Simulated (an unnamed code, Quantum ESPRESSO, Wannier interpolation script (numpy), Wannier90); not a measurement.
# FeCo: intrinsic Hall effects, part 3 of 3

Aim: the intrinsic anomalous Hall and Nernst conductivities of FeCo, and how far they are converged.

Quantum ESPRESSO and Wannier90; PBE, plane waves, spinors with spin–orbit coupling; Wannier interpolation.

So far, Hall vector (S/cm): step 8 (Berry-phase sums) -142.

## (9) Spin Hall conductivity by postw90

Level of this step: PBE plane-wave DFT on spinors with spin-orbit coupling, PseudoDojo norm-conserving fully relativistic potentials; Wannier interpolation, rigid bands, intrinsic parts; majority spin along the axis (Wannier90).

postw90 gives one component by its own formula, as a check of size and sign.

Input file w.win:

```
(the same file with)
berry = true
berry_task = shc
shc_method = qiao
berry_kmesh = 25 25 25
shc_alpha = 1
shc_beta = 2
shc_gamma = 3
kubo_adpt_smr = false
kubo_smr_fixed_en_width = 0.02
fermi_energy_min = 17.4146
fermi_energy_max = 19.4146
fermi_energy_step = 0.1
```

Run with:

```sh
> OMP_NUM_THREADS=1 mpirun -n 4 postw90.x w > shc.out
```

Log:

```text
[excerpt: banners, tables of k-points and intermediate centres left out]
                                    SYSTEM
                                    ------
                              Lattice Vectors (Ang)
                    a_1     2.857000   0.000000   0.000000
                    a_2     0.000000   2.857000   0.000000
                    a_3     0.000000   0.000000   2.857000
                   Unit Cell Volume:      23.32012  (Ang^3)
                        Reciprocal-Space Vectors (Ang^-1)
                    b_1     2.199225   0.000000   0.000000
                    b_2     0.000000   2.199225   0.000000
                    b_3     0.000000   0.000000   2.199225
 *----------------------------------------------------------------------------*
 |   Site       Fractional Coordinate          Cartesian Coordinate (Ang)     |
 +----------------------------------------------------------------------------+
 | fe   1   0.50000   0.50000   0.50000   |    1.42850   1.42850   1.42850    |
 | co   1   0.00000   0.00000   0.00000   |    0.00000   0.00000   0.00000    |
 *----------------------------------------------------------------------------*
 *-------------------------------- POSTW90 -----------------------------------*
 |  Number of Wannier Functions               :                36             |
 |  Number of electrons per state             :                 1             |
 |  Scissor shift applied to conduction bands :             0.000             |
 |  Number of valence bands                   :       not defined             |
 |  Fermi energy     :      21 steps from   17.415 to   19.415 eV             |
 |  Output verbosity (1=low, 5=high)          :                 1             |
 |  Timing Level (1=low, 5=high)              :                 1             |
[... cut ...]
 +----------------------------------------------------------------------------+
 | Completeness relation is fully satisfied [Eq. (B1), PRB 56, 12847 (1997)]  |
 +----------------------------------------------------------------------------+
 |                  b_k Vectors (Ang^-1) and Weights (Ang^2)                  |
 |                  ----------------------------------------                  |
 |            No.         b_k(x)      b_k(y)      b_k(z)        w_b           |
 |            ---        --------------------------------     --------        |
 +----------------------------------------------------------------------------+
 |                           b_k Directions (Ang^-1)                          |
 |                           -----------------------                          |
 |            No.           x           y           z                         |
 |            ---        --------------------------------                     |
 +----------------------------------------------------------------------------+
 Reading restart information from file w.chk :
 written on   at 01:42:54 ... done
 Reading overlaps from w.mmn in get_AA_R
 Reading spin matrices from w.spn in get_SS_R : Created
 Reading spin matrices from w.spn in get_SHC_R : Created
 Reading overlaps from w.mmn in get_SHC_R
 Properties calculated in module  b e r r y
   * Spin Hall Conductivity
     Qiao's SHC (Phys.Rev.B 98.214402)
     Fermi energy scan
 Calculation started
   k-points       wall      diff
 Interpolation grid: 25 25 25
 Using fixed smearing
       fixed smearing width    0.020 eV
 Output data files related to Spin Hall conductivity:
   * w-shc-fermiscan.dat
 All done: postw90 exiting
```

The component asked for, z:xy, has its spin off the axis of the moments.

T = 0 K, mesh [25, 25, 25]. Spin Hall conductivity, z:xy against shift of the Fermi energy, zero at the Fermi energy typed for the model:

| shift of the Fermi energy (eV) | spin Hall conductivity, z:xy ((hbar/e) S/cm) |
| --- | --- |
| -1.000 | 674 |
| -0.900 | 848 |
| -0.800 | 160 |
| -0.700 | 61.7 |
| -0.600 | 45.7 |
| -0.500 | 71.5 |
| -0.400 | 64.6 |
| -0.300 | 77.2 |
| -0.200 | 348 |
| -0.100 | 701 |
| 0.000 | 329 |
| 0.100 | 291 |
| 0.200 | 202 |
| 0.300 | 175 |
| 0.400 | 75.8 |
| 0.500 | 962 |
| 0.600 | 356 |
| 0.700 | 1830 |
| 0.800 | 1972 |
| 0.900 | 765 |
| 1.000 | -132 |

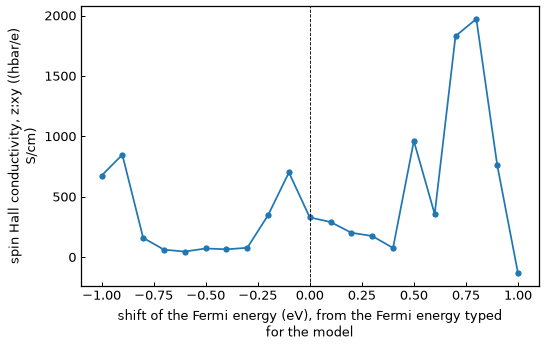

Spin Hall conductivity, z:xy, plotted against shift of the Fermi energy.

The scan is centred on the Fermi energy typed for the model. At zero temperature and on this coarse mesh it is a rough check: at zero shift it gives 329, and the dense sum at 300 K gave 419 for this component.

## (10) Size in conductance quanta

The volume an atom is 11.66 Å³, and its cube root, d = 2.27 Å, serves as a length scale. One conductance quantum over that length gives (e²/h)/d = 3.874×10⁻⁵ S / 2.27×10⁻⁸ cm = 1707 S/cm. The computed -246 S/cm is -0.14 of that. For a sample with a resistivity of 50 μΩ cm (σ = 2×10⁴ S/cm, a value assumed for the example) the Hall angle would be -246/20000 = -1.2 %.

## (11) Summary of results

| Item | Value |
| --- | --- |
| state | ferromagnetic |
| anomalous Hall conductivity at 300 K (yz, zx, xy) | -142, -142, -142 S/cm |
| anomalous Nernst conductivity at 300 K (yz, zx, xy) | -0.14, -0.14, -0.14 A/(m K) |
| Wannier functions | 36, miss along the path 8.3 meV r.m.s. near the Fermi energy |

At 300 K the intrinsic Hall conductivity along the spin axis is -246 S/cm. A shift of the Fermi energy by ±0.1 eV moves the largest component between -146 and -99.4 S/cm. The Nernst value follows the slope of the Hall curve: the Mott formula on that slope gives -0.24 A/(m K) against -0.24 from the full integral. The curvature on the map reaches about 43 Å². The search found 3 touching points with a Chern number within 0.2 eV of the Fermi energy; their charges sum to +3, so the list is not whole. No headline spin Hall value is taken, since the listed components don't have their spin along these moments. Only the intrinsic part is computed; wherever there are carriers, scattering adds side-jump and skew parts of either sign. The typed magnetic state was kept; it was not shown to be the lowest, and a real sample may order otherwise.

[Logs and program files are shortened in this print: banners, set-up blocks, solver, clock and traceback lines can be left out without a mark of their own.]

[Logs are printed without paths, hosts, clocks, repeated set-up lines and the standing remarks that a program may print on its own settings, such as how far it seeks lower states.]

[Hosts, paths, dates, database ids (printed as entryN), source tags and the programs' standing remarks are cut or masked in the printed files.]

[Where a cell is said to come from a database of computed structures, the database is the Materials Project.]

[Lattice constants of own cells that a recipe calls measured were typed without a cited source.]

[This study's Quantum ESPRESSO runs used version 7.5.]
